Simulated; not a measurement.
## BeTe (F-43m): least direct gap against volume

The cell of BeTe (F-43m) is scaled evenly and the response computed anew at each volume, on one mesh.

It takes space group F-43m (No. 216, cubic). The conventional cell has a = 5.540 Å, b = 5.540 Å, c = 5.540 Å, α = 90.00°, β = 90.00°, γ = 90.00°. Te on site c is surrounded by 4 Be at 2.40 Å. Be on site a has 4 Te at 2.40 Å as nearest neighbours.

Method: r2SCAN, independent particles, k-mesh 8×8×8 with interpolation inside its cells, Gaussian parameter 0.1 eV.

Launch of the response step: `dft run input.yaml --threads 4 --pin off --max-ram 8192MiB --backend cpu --events-out ev --progress --plain --runs-dir out`. The series took 52 s in all, on 4 threads of Intel(R) Xeon(R) Processor @ 2.70GHz (shared host).

| V/V₀ | V (Å³, primitive cell) | least direct gap (eV) |
| --- | --- | --- |
| 0.94 | 39.96 | ? |
| 0.96 | 40.81 | 3.9213 |
| 0.98 | 41.66 | 3.9482 |
| 1.00 | 42.51 | 3.9731 |
| 1.02 | 43.36 | 3.9959 |
| 1.04 | 44.21 | 4.0168 |
| 1.06 | 45.06 | 4.0359 |

For small changes the quantity should be close to linear in ln V.

Working, on the rows shown:

| x = ln(V/V₀) | y = least direct gap |
| --- | --- |
| -0.040822 | 3.9213 |
| -0.0202027 | 3.9482 |
| 0 | 3.9731 |
| 0.0198026 | 3.9959 |
| 0.0392207 | 4.0168 |
| 0.0582689 | 4.0359 |

Means: x̄ = 0.0093779, ȳ = 3.9819. Σ(x − x̄)(y − ȳ) = 0.007949, Σ(x − x̄)² = 0.006873. Slope = 0.007949 / 0.006873 = 1.157; intercept = ȳ − slope · x̄ = 3.971. The line misses the rows shown by at most 0.0025 eV.

Task: Fill in the last column of the withheld row.

Result: At x = -0.061875 the line gives y = 3.8995 eV. The run gave 3.8920 eV, so the extrapolation is off by 0.0075 eV, 5 % of the range in the table.

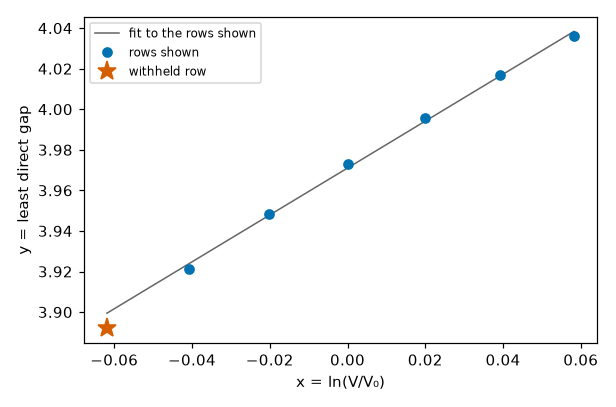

Between the rows on either side of x = 0 the slope is (3.9959 − 3.9482) / (0.019803 − (-0.020203)) = 1.192. That is a volume deformation potential of 1.2 eV: the least direct gap on this mesh narrows by 12 meV for each per cent of compression. The cell comes from an older database entry, whose edges can be off by a per cent or so. r2SCAN gaps are as a rule too small. Spin-orbit coupling is left out.
